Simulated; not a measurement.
# A wrong correction and its price: Se_Cl in ZnCl₂

Se on a Cl site (Se_Cl) in ZnCl₂ (I4̄2d), in a supercell of 72 atoms. The total energies were computed with LDA. The same total energies are turned into formation energies twice: with the image charges screened by the host's static dielectric constant, and with no image correction.

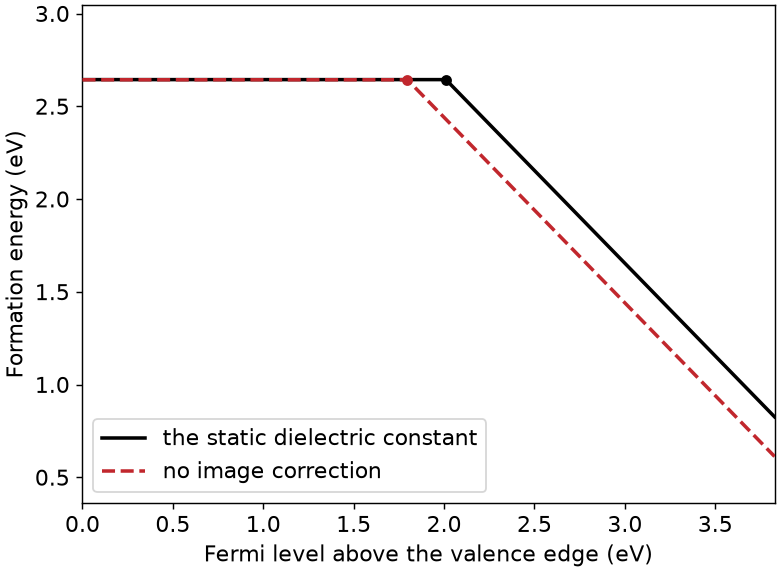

| charge state | static dielectric constant (eV) | no image correction (eV) | difference (eV) |
| --- | --- | --- | --- |
| 0 | 2.64 | 2.64 | 0.00 |
| −1 | 4.65 | 4.44 | −0.21 |

A very large dielectric constant was given, which removes the image correction; the state −1 shifts down by 0.21 eV, while the neutral one stays. ε(0/−1) moves from 2.01 to 1.80 eV above the valence edge. Energies are for the Fermi level at the valence edge, with pure elements as references.

Measured cost of this study's runs, whether or not they are used above, all on 4 threads of Arm Neoverse V1, shared host:

| run | level | formula | atoms | charge | k-mesh | cutoff | wall time |
| --- | --- | --- | --- | --- | --- | --- | --- |
| cell relaxation | LDA | ZnCl2 | 6 | 0 | 7×7×7 | 420 eV | 40 s |
| DFPT phonons | LDA | ZnCl2 | 6 | 0 | 7×7×7 | 420 eV | 5.7 min |
| relaxation of atoms | LDA | Zn24SeCl47 | 72 | -1 | 1×1×1 | 420 eV | 4.5 min |
| relaxation of atoms | LDA, spin-polarised | Zn24SeCl47 | 72 | 0 | 1×1×1 | 420 eV | 8.9 min |
| relaxation of atoms | LDA | ZnCl2 | 18 | 0 | 2×2×1 | 420 eV | 11 s |
| SCF | LDA | Zn24SeCl47 | 72 | -1 | 1×1×1 | 420 eV | 91 s |
| SCF and fields at the nuclei | LDA, spin-polarised | Zn24SeCl47 | 72 | 0 | 1×1×1 | 420 eV | 3.3 min |
| SCF and bands | LDA | ZnCl2 | 18 | 0 | 2×2×1 | 420 eV | 5.2 min |
| place-levels (post-processing) | LDA | Zn24SeCl47 | 72 | 0 | – | – | 0.17 s |
| place-levels (post-processing) (altered settings) | LDA | Zn24SeCl47 | 72 | 0 | – | – | 0.17 s |

Each time is that of one step. Some steps read the files of earlier runs, which need not all be listed here.
